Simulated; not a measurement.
# SiH₄ (singlet): correlated methods under varied settings at distance H1–H2 along a hydrogen transfer = 0.836 Å

What do other methods and options give for SiH₄ (singlet) at this geometry, and how long do they take?

Program: an electronic-structure code, Gaussian basis. Level of theory: the settings change from run to run. These are calculated values, not measurements.

2 further runs of the same task are left out: 2 that didn't finish.

## (1) What is computed

The geometry derives from fragments relaxed apart (PBE0/def2-TZVP) and kept rigid, so it is no stationary point. A hydrogen atom is moved between rigid fragments.

5 atoms, charge 0, spin multiplicity 1.

Atoms are counted from 1 here; the program's logs count them from 0.

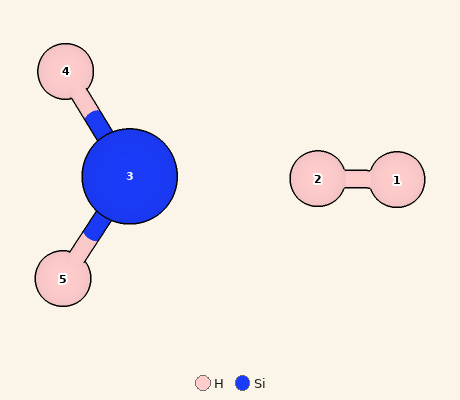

The structure; hydrogen pink, silicon blue; atoms are numbered from 1 in the order of the file.

As a file:

```xyz
5
charge 0, multiplicity 1
H    -2.7123    0.0549    0.0000
H    -1.8763    0.0549    0.0000
Si    0.1127    0.0549    0.0000
H     0.7248   -0.8194    1.0900
H     0.7248   -0.8194   -1.0900
```

## (2) CCSD(T) on RHF/aug-cc-pVDZ

File in.yaml:

```yaml
crystal:
  periodic: [false, false, false]
  atoms:
    - {symbol: H, position_ang: [-2.712346, 0.054876, 0.000000]}
    - {symbol: H, position_ang: [-1.876346, 0.054876, 0.000000]}
    - {symbol: Si, position_ang: [0.112654, 0.054876, 0.000000]}
    - {symbol: H, position_ang: [0.724834, -0.819409, 1.090012]}
    - {symbol: H, position_ang: [0.724834, -0.819409, -1.090012]}
basis:
  gaussian: {orbitals: aug-cc-pVDZ}
magnetization: {spin_polarized: false}
correlation: {method: ccsd_t, electrons: outside_noble_gas}
output: {forces: true}
```

Run with:

```
dft run in.yaml --threads 1 --pin off --events-out ev --progress --plain --max-ram 2393MiB
```

Log:

```text
Functional definition: HF
  name "HF"
  cite "Fock, Z. Phys. 61, 126 (1930) doi:10.1007/BF01340294"
  parent pbe
  exchange = exact_x
  correlation = 0
614 factors; integrals over basis functions are off by at most 7.4e-4 eV
mean field evaluation 1: about -7921.3207 eV, gradient 8.8e0 eV
mean field evaluation 2: about -7921.3204 eV, gradient 8.8e0 eV
mean field evaluation 4: about -7921.8713 eV, gradient 4.7e-1 eV
mean field evaluation 8: about -7921.8741 eV, gradient 7.4e-4 eV
mean field evaluation 16: about -7921.8741 eV, gradient 1.4e-6 eV
mean field -7921.87412503 eV, -291.1235044556 hartree, gradient 1.4e-6 eV, S^2 0.000000; 0 other end points of the search recorded, 0 dependent functions left out; unrestricted orbitals would lower it
5 core orbitals not correlated: weight in the atoms' cores, before any rotation towards them, 1.000 or more for the frozen orbitals, at most 0.000 for the correlated occupied ones
reference -7921.87412503 eV, -291.1235044556 hartree; 4, 4 occupied and 54, 54 virtual orbitals, 614 factors
second order -3.49038456 eV of doubles, -0.00000000 eV of singles
cycle   1  -4.19344992 eV  change   -7.0e-1 eV  update   7.0e-2
cycle   2  -4.48646258 eV  change   -2.9e-1 eV  update   2.9e-2
cycle   3  -4.50145996 eV  change   -1.5e-2 eV  update   9.7e-3
cycle   4  -4.50265350 eV  change   -1.2e-3 eV  update   4.2e-3
cycle   5  -4.50293434 eV  change   -2.8e-4 eV  update   1.7e-3
cycle   6  -4.50273405 eV  change    2.0e-4 eV  update   7.1e-4
cycle   7  -4.50286909 eV  change   -1.4e-4 eV  update   3.9e-4
cycle   8  -4.50297556 eV  change   -1.1e-4 eV  update   2.1e-4
cycle   9  -4.50288420 eV  change    9.1e-5 eV  update   1.0e-4
cycle  10  -4.50288618 eV  change   -2.0e-6 eV  update   4.4e-5
cycle  11  -4.50289047 eV  change   -4.3e-6 eV  update   1.6e-5
cycle  12  -4.50289149 eV  change   -1.0e-6 eV  update   5.1e-6
cycle  13  -4.50288992 eV  change    1.6e-6 eV  update   2.0e-6
perturbative correction -0.10320215 eV, -0.0037926090 hartree
the calculation of the forces begins
Total energy: -7926.48021710 eV, -291.2927752170 hartree
Atom 0 at    -2.712346     0.054876     0.000000 Å, force     1.164467    -0.297567    -0.000000 eV/Å
Atom 1 at    -1.876346     0.054876     0.000000 Å, force    -2.014818     0.147362     0.000000 eV/Å
Atom 2 at     0.112654     0.054876     0.000000 Å, force     1.197415     0.548930     0.000000 eV/Å
Atom 3 at     0.724834    -0.819409     1.090012 Å, force    -0.173532    -0.199362     0.198474 eV/Å
Atom 4 at     0.724834    -0.819409    -1.090012 Å, force    -0.173532    -0.199362    -0.198474 eV/Å
Dipole moment:    -0.085100     0.006871     0.000000 e Å
```

Run time: 3.5 s. Hardware: 1 thread of Intel Xeon Platinum 8259CL at 2.50GHz, shared host.

From the report: correlation -4.6061 eV; T1 0.014; largest double amplitude 0.08.

## (3) MP2 on UHF/def2-SVPD

in.yaml: that of step 2 with these lines changed.

```diff
@@ -9,5 +9,5 @@
 basis:
-  gaussian: {orbitals: aug-cc-pVDZ}
-magnetization: {spin_polarized: false}
-correlation: {method: ccsd_t, electrons: outside_noble_gas}
-output: {forces: true}
+  gaussian: {orbitals: def2-SVPD}
+magnetization: {spin_polarized: true, initial_magnetization: 0}
+correlation: {method: mp2, electrons: outside_noble_gas}
+scf: {lower_state_search: light}
```

Same command.

Log:

```text
Functional definition: HF
  name "HF"
  cite "Fock, Z. Phys. 61, 126 (1930) doi:10.1007/BF01340294"
  parent pbe
  exchange = exact_x
  correlation = 0
550 factors; integrals over basis functions are off by at most 8.8e-4 eV
mean field evaluation 1: about -7918.8669 eV, gradient 6.3e0 eV
mean field evaluation 2: about -7918.8668 eV, gradient 6.3e0 eV
mean field evaluation 4: about -7919.3583 eV, gradient 3.6e-1 eV
mean field evaluation 8: about -7919.3613 eV, gradient 7.7e-4 eV
mean field evaluation 16: about -7919.4708 eV, gradient 1.8e-3 eV
mean field -7919.47080792 eV, -291.0351841809 hartree, gradient 2.4e-6 eV, S^2 0.426688; 3 other end points of the search recorded, 0 dependent functions left out
5 core orbitals not correlated: weight in the atoms' cores, before any rotation towards them, 1.000 or more for the frozen orbitals, at most 0.000 for the correlated occupied ones
reference -7919.47080792 eV, -291.0351841809 hartree; 4, 4 occupied and 47, 47 virtual orbitals, 550 factors
second order -3.19343790 eV of doubles, -0.00000000 eV of singles
Total energy: -7922.66424581 eV, -291.1525408590 hartree
```

It took 0.97 s on 1 thread of Intel Xeon Platinum 8259CL at 2.50GHz, shared host.

From the report: ⟨S²⟩ of the determinant 0.427 (pure singlet: 0.00).

## (4) MP2 on RHF/def2-SVP

in.yaml: that of step 3 with these lines changed.

```diff
@@ -9,5 +9,5 @@
 basis:
-  gaussian: {orbitals: def2-SVPD}
-magnetization: {spin_polarized: true, initial_magnetization: 0}
+  gaussian: {orbitals: def2-SVP}
+magnetization: {spin_polarized: false}
 correlation: {method: mp2, electrons: outside_noble_gas}
-scf: {lower_state_search: light}
+output: {forces: true}
```

Launched as before.

Log:

```text
Functional definition: HF
  name "HF"
  cite "Fock, Z. Phys. 61, 126 (1930) doi:10.1007/BF01340294"
  parent pbe
  exchange = exact_x
  correlation = 0
376 factors; integrals over basis functions are off by at most 1.4e-3 eV
mean field evaluation 1: about -7918.8421 eV, gradient 8.8e0 eV
mean field evaluation 2: about -7918.8419 eV, gradient 8.8e0 eV
mean field evaluation 4: about -7919.3024 eV, gradient 4.5e-1 eV
mean field evaluation 8: about -7919.3047 eV, gradient 2.2e-6 eV
mean field -7919.30468365 eV, -291.0290792265 hartree, gradient 2.5e-6 eV, S^2 0.000000; 0 other end points of the search recorded, 0 dependent functions left out; unrestricted orbitals would lower it
5 core orbitals not correlated: weight in the atoms' cores, before any rotation towards them, 1.000 or more for the frozen orbitals, at most 0.000 for the correlated occupied ones
reference -7919.30468365 eV, -291.0290792265 hartree; 4, 4 occupied and 29, 29 virtual orbitals, 376 factors
second order -3.26502141 eV of doubles, -0.00000000 eV of singles
the calculation of the forces begins
mean field evaluation 16: about -7919.3047 eV, gradient 2.5e-6 eV
Total energy: -7922.56970506 eV, -291.1490665503 hartree
Atom 0 at    -2.712346     0.054876     0.000000 Å, force     1.562977    -0.320695    -0.000000 eV/Å
Atom 1 at    -1.876346     0.054876     0.000000 Å, force    -2.453063     0.158239    -0.000000 eV/Å
Atom 2 at     0.112654     0.054876     0.000000 Å, force     1.522337     0.225279     0.000000 eV/Å
Atom 3 at     0.724834    -0.819409     1.090012 Å, force    -0.316125    -0.031411    -0.017801 eV/Å
Atom 4 at     0.724834    -0.819409    -1.090012 Å, force    -0.316125    -0.031411     0.017801 eV/Å
Dipole moment:    -0.069033    -0.049050     0.000000 e Å
```

It took 0.39 s on 1 thread of Intel Xeon Platinum 8259CL at 2.50GHz, shared host.

## (5) CASSCF(8,5)/STO-3G

in.yaml: that of step 4 with these lines changed.

```diff
@@ -9,5 +9,4 @@
 basis:
-  gaussian: {orbitals: def2-SVP}
-magnetization: {spin_polarized: false}
-correlation: {method: mp2, electrons: outside_noble_gas}
-output: {forces: true}
+  gaussian: {orbitals: STO-3G}
+correlation: {active_space: {window: {electrons: 8, orbitals: 5}}}
+scf: {lower_state_search: off}
```

The command is unchanged.

Log:

```text
Functional definition: HF
  name "HF"
  cite "Fock, Z. Phys. 61, 126 (1930) doi:10.1007/BF01340294"
  parent pbe
  exchange = exact_x
  correlation = 0
these checks for a lower state are left out or cut short: stability, starts, cluster_reference, orbital_swaps, neighbouring_geometries, increment
140 factors; integrals over basis functions are off by at most 3.7e-5 eV
mean field evaluation 1: about -7829.9075 eV, gradient 7.8e0 eV
mean field evaluation 2: about -7829.9179 eV, gradient 7.7e0 eV
mean field evaluation 4: about -7830.2458 eV, gradient 3.7e-1 eV
mean field evaluation 8: about -7830.2467 eV, gradient 1.6e-6 eV
mean field -7830.24672135 eV, -287.7562594778 hartree, gradient 2.8e-6 eV, S^2 0.000000; 0 other end points of the search recorded, 0 dependent functions left out
reference -7830.24672135 eV, -287.7562594778 hartree; 9, 9 occupied and 4, 4 virtual orbitals, 140 factors
state -7830.62118994 eV, -287.7700209445 hartree
Total energy: -7830.62118994 eV, -287.7700209445 hartree
Checks for a lower state left out: stability, starts, cluster_reference, orbital_swaps, neighbouring_geometries, increment
```

Wall time 0.15 s (1 thread of Intel Xeon Platinum 8259CL at 2.50GHz, shared host).

From the report: 25 determinants; active occupations 2.00, 2.00, 2.00, 1.95, 0.05.

## (6) HF/cc-pVDZ

in.yaml: that of step 5 with these lines changed.

```diff
@@ -9,4 +9,5 @@
 basis:
-  gaussian: {orbitals: STO-3G}
-correlation: {active_space: {window: {electrons: 8, orbitals: 5}}}
-scf: {lower_state_search: off}
+  gaussian: {orbitals: cc-pVDZ}
+magnetization: {spin_polarized: false}
+hamiltonian: {xc: hf}
+output: {forces: true, orbitals: {seedname: orbitals}}
```

Same command.

Log:

```text
Functional definition: HF
  name "HF"
  cite "Fock, Z. Phys. 61, 126 (1930) doi:10.1007/BF01340294"
  parent pbe
  exchange = exact_x
  correlation = 0
357 factors; integrals over basis functions are off by at most 1.3e-3 eV
mean field evaluation 1: about -7921.3732 eV, gradient 8.7e0 eV
mean field evaluation 2: about -7921.3745 eV, gradient 8.7e0 eV
mean field evaluation 4: about -7921.8446 eV, gradient 4.3e-1 eV
mean field evaluation 8: about -7921.8465 eV, gradient 5.7e-4 eV
mean field -7921.84646904 eV, -291.1224881169 hartree, gradient 2.5e-5 eV, S^2 0.000000; 0 other end points of the search recorded, 0 dependent functions left out
the calculation of the forces begins
reference -7921.84646904 eV, -291.1224881169 hartree; 9, 9 occupied and 29, 29 virtual orbitals, 357 factors
Total energy: -7921.84646904 eV, -291.1224881169 hartree
Atom 0 at    -2.712346     0.054876     0.000000 Å, force     1.888760    -0.335975     0.000000 eV/Å
Atom 1 at    -1.876346     0.054876     0.000000 Å, force    -3.087432     0.161832     0.000000 eV/Å
Atom 2 at     0.112654     0.054876     0.000000 Å, force     1.825387     0.303710     0.000000 eV/Å
Atom 3 at     0.724834    -0.819409     1.090012 Å, force    -0.313358    -0.064783     0.105238 eV/Å
Atom 4 at     0.724834    -0.819409    -1.090012 Å, force    -0.313358    -0.064783    -0.105238 eV/Å
Dipole moment:    -0.079473    -0.043306     0.000000 e Å
```

It took 0.33 s on 1 thread of Intel Xeon Platinum 8259CL at 2.50GHz, shared host.

## (7) NEVPT2(6,6)/6-31G

in.yaml: that of step 6 with these lines changed.

```diff
@@ -9,5 +9,4 @@
 basis:
-  gaussian: {orbitals: cc-pVDZ}
-magnetization: {spin_polarized: false}
-hamiltonian: {xc: hf}
-output: {forces: true, orbitals: {seedname: orbitals}}
+  gaussian: {orbitals: 6-31G}
+correlation: {method: sc_nevpt2, electrons: valence, active_space: {window: {electrons: 6, orbitals: 6}, states: [{multiplicity: 1, weights: [0.5, 0.5, 1]}, {multiplicity: 3, weights: [1]}], root: 2}}
+scf: {lower_state_search: full}
```

Same command.

Log:

```text
Functional definition: HF
  name "HF"
  cite "Fock, Z. Phys. 61, 126 (1930) doi:10.1007/BF01340294"
  parent pbe
  exchange = exact_x
  correlation = 0
447 factors; integrals over basis functions are off by at most 1.4e-7 eV
mean field evaluation 1: about -7920.0905 eV, gradient 7.3e0 eV
mean field evaluation 2: about -7920.0905 eV, gradient 7.3e0 eV
mean field evaluation 4: about -7920.4303 eV, gradient 3.3e-1 eV
mean field evaluation 8: about -7920.4314 eV, gradient 1.3e-6 eV
mean field -7920.43137555 eV, -291.0704843904 hartree, gradient 1.1e-6 eV, S^2 0.000000; 0 other end points of the search recorded, 0 dependent functions left out; unrestricted orbitals would lower it
reference -7920.43137555 eV, -291.0704843904 hartree; 9, 9 occupied and 12, 12 virtual orbitals, 447 factors
state -7921.59001575 eV, -291.1130636323 hartree
state -7919.21671479 eV, -291.0258464308 hartree
state -7916.81141540 eV, -290.9374533085 hartree
state -7921.59001575 eV, -291.1130636323 hartree; corrected -7922.58484551 eV, -291.1496229517 hartree
state -7919.21671479 eV, -291.0258464308 hartree; corrected -7920.21574965 eV, -291.0625602844 hartree
state -7916.81141540 eV, -290.9374533085 hartree; corrected -7917.80822586 eV, -290.9740854172 hartree
state -7920.78314311 eV, -291.0834116097 hartree
state -7920.78314311 eV, -291.0834116097 hartree; corrected -7921.72477038 eV, -291.1180157736 hartree
Total energy: -7917.80822586 eV, -290.9740854172 hartree
```

Run time: 1.5 s. Hardware: 1 thread of Intel Xeon Platinum 8259CL at 2.50GHz, shared host.

From the report: 208 determinants; active occupations (of the averaged states) 1.96, 1.63, 1.48, 0.84, 0.04, 0.04.

## (8) BCCD on UHF/def2-mTZVP

File in.yaml:

```yaml
crystal:
  periodic: [false, false, false]
  atoms:
    - {symbol: H, position_ang: [-2.712346, 0.054876, 0.000000]}
    - {symbol: H, position_ang: [-1.876346, 0.054876, 0.000000]}
    - {symbol: Si, position_ang: [0.112654, 0.054876, 0.000000]}
    - {symbol: H, position_ang: [0.724834, -0.819409, 1.090012]}
    - {symbol: H, position_ang: [0.724834, -0.819409, -1.090012]}
basis:
  gaussian: {orbitals: def2-mTZVP}
magnetization: {spin_polarized: true, initial_magnetization: 0}
correlation: {method: bccd, electrons: outside_noble_gas}
accuracy: high
scf: {omitted_lower_state_checks: [cluster_reference]}
```

The command is unchanged.

Log:

```text
Functional definition: HF
  name "HF"
  cite "Fock, Z. Phys. 61, 126 (1930) doi:10.1007/BF01340294"
  parent pbe
  exchange = exact_x
  correlation = 0
these checks for a lower state are left out or cut short: cluster_reference
620 factors; integrals over basis functions are off by at most 3.7e-9 eV
mean field evaluation 1: about -7921.2408 eV, gradient 6.3e0 eV
mean field evaluation 2: about -7921.2407 eV, gradient 6.3e0 eV
mean field evaluation 4: about -7921.7523 eV, gradient 3.3e-1 eV
mean field evaluation 8: about -7921.7546 eV, gradient 8.2e-4 eV
mean field evaluation 16: about -7921.8303 eV, gradient 1.3e-1 eV
mean field -7921.83085481 eV, -291.1219143045 hartree, gradient 3.6e-8 eV, S^2 0.368751; 3 other end points of the search recorded, 0 dependent functions left out
5 core orbitals not correlated: weight in the atoms' cores, before any rotation towards them, 1.000 or more for the frozen orbitals, at most 0.000 for the correlated occupied ones
reference -7921.83085481 eV, -291.1219143045 hartree; 4, 4 occupied and 25, 25 virtual orbitals, 620 factors
second order -2.26717645 eV of doubles, -0.00000000 eV of singles
cycle   1  -2.80939710 eV  change   -5.4e-1 eV  update   7.0e-2
cycle   2  -3.09838076 eV  change   -2.9e-1 eV  update   4.0e-2
cycle   3  -3.15816067 eV  change   -6.0e-2 eV  update   2.9e-2
cycle   4  -3.23076834 eV  change   -7.3e-2 eV  update   2.5e-2
cycle   5  -3.27926989 eV  change   -4.9e-2 eV  update   1.9e-2
cycle   6  -3.24021756 eV  change    3.9e-2 eV  update   1.4e-2
cycle   7  -3.31338633 eV  change   -7.3e-2 eV  update   8.0e-3
cycle   8  -3.26507585 eV  change    4.8e-2 eV  update   7.8e-3
cycle   9  -3.27499008 eV  change   -9.9e-3 eV  update   2.3e-3
cycle  10  -3.26232322 eV  change    1.3e-2 eV  update   1.7e-3
cycle  11  -3.26279895 eV  change   -4.8e-4 eV  update   3.1e-4
cycle  12  -3.26327817 eV  change   -4.8e-4 eV  update   1.1e-4
cycle  13  -3.26308676 eV  change    1.9e-4 eV  update   6.0e-5
cycle  14  -3.26296753 eV  change    1.2e-4 eV  update   3.1e-5
cycle  15  -3.26299757 eV  change   -3.0e-5 eV  update   1.7e-5
cycle  16  -3.26298076 eV  change    1.7e-5 eV  update   8.7e-6
cycle  17  -3.26298121 eV  change   -4.5e-7 eV  update   4.0e-6
cycle  18  -3.26297929 eV  change    1.9e-6 eV  update   1.5e-6
cycle  19  -3.26297932 eV  change   -3.0e-8 eV  update   4.1e-7
cycle  20  -3.26297939 eV  change   -7.4e-8 eV  update   1.8e-7
cycle  21  -3.26297941 eV  change   -1.8e-8 eV  update   9.1e-8
cycle  22  -3.26297946 eV  change   -4.8e-8 eV  update   8.9e-8
cycle  23  -3.26297974 eV  change   -2.8e-7 eV  update   1.9e-7
cycle  24  -3.26297971 eV  change    3.0e-8 eV  update   1.1e-7
cycle  25  -3.26297970 eV  change    1.3e-8 eV  update   3.1e-8
cycle  26  -3.26297969 eV  change    6.2e-9 eV  update   2.5e-8
cycle  27  -3.26297970 eV  change   -3.2e-9 eV  update   2.1e-8
cycle  28  -3.26297970 eV  change   -5.4e-9 eV  update   1.7e-8
cycle  29  -3.26297970 eV  change   6.9e-10 eV  update   1.1e-8
cycle  30  -3.26297970 eV  change    1.2e-9 eV  update   3.3e-9
cycle  31  -3.26297970 eV  change   9.7e-10 eV  update   1.6e-9
cycle  32  -3.26297970 eV  change   4.5e-11 eV  update  3.3e-10
Total energy: -7925.09383451 eV, -291.2418265967 hartree
Checks for a lower state left out: cluster_reference
```

Wall time 2.3 s (1 thread of Intel Xeon Platinum 8259CL at 2.50GHz, shared host).

From the report: ⟨S²⟩ of the determinant 0.369 (pure singlet: 0.00); correlation -3.2630 eV; largest double amplitude 0.11.

## (9) The runs in one table

| level | correlated | functions | energy (eV) | time |
| --- | --- | --- | --- | --- |
| CCSD(T) on RHF/aug-cc-pVDZ | outside noble gas | 63 | -7926.4802 | 3.5 s |
| MP2 on UHF/def2-SVPD | outside noble gas | 56 | -7922.6642 | 0.97 s |
| MP2 on RHF/def2-SVP | outside noble gas | 38 | -7922.5697 | 0.39 s |
| CASSCF(8,5)/STO-3G |  | 13 | -7830.6212 | 0.15 s |
| HF/cc-pVDZ |  | 38 | -7921.8465 | 0.33 s |
| NEVPT2(6,6)/6-31G (excited root 2 of an average) | valence | 21 | -7917.8082 | 1.5 s |
| BCCD on UHF/def2-mTZVP | outside noble gas | 34 | -7925.0938 | 2.3 s |

## (10) What came out

```
quantity                              value
    runs                                  7
quickest         CASSCF(8,5)/STO-3G, 0.15 s
 slowest  CCSD(T) on RHF/aug-cc-pVDZ, 3.5 s
```

In words: Total energies in different bases, with other cores or another treatment of relativity can't be set against each other. CCSD(T) on RHF/aug-cc-pVDZ took 23 times as long as CASSCF(8,5)/STO-3G; the jobs differ in more than the method.
